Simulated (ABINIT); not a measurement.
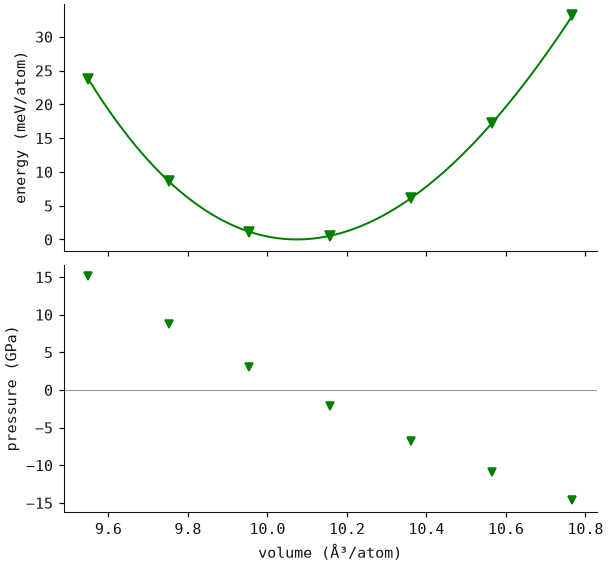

The plot gives the computed energy and pressure against volume for TiC, space group Fm-3m (No. 225).

Starting cell:
```
Ti C
1.0
     0.00000    2.16572    2.16572
     2.16572    0.00000    2.16572
     2.16572    2.16572    0.00000
Ti C
1 1
Direct
  0.00000 0.00000 0.00000
  0.50000 0.50000 0.50000
```

Computed with ABINIT 10.8.3: plane-wave DFT, no spin polarisation; energies at scaled volumes of the given cell, shape and fractions fixed, counted from the fit's minimum, third-order Birch-Murnaghan fit. Level: BLYP with D3.

- k mesh: 11×11×11
- occupations: Fermi–Dirac
- smearing width: 0.05 eV
- potentials: JTH PAW PBE v2.0
- wave cutoff: 517 eV
- program settings: ecut fine grid 1034.03 eV

Question: How stiff is the solid, and where is its volume at rest?

Answer: A third-order Birch–Murnaghan fit gives V0 = 10.07 Å³/atom, B0 = 252 GPa and B′ = 4.6.

Question: Read off the course of the pressure.

Answer: It falls from 15.09 GPa at volume 9.55 Å³/atom to −14.68 GPa at 10.77 Å³/atom, and changes sign near 10.08 Å³/atom.

Keep in mind: pressures at fixed basis lie under the slope of the energies.

Cost: the BLYP+D3 equation of state behind this (2 atoms in its input) needed 2.1 min of wall time on one thread of Intel Xeon Platinum 8259CL (Skylake/Cascade Lake). The command was `abinit run.abi > log 2>&1`. The host was shared with other jobs, which can slow a run.
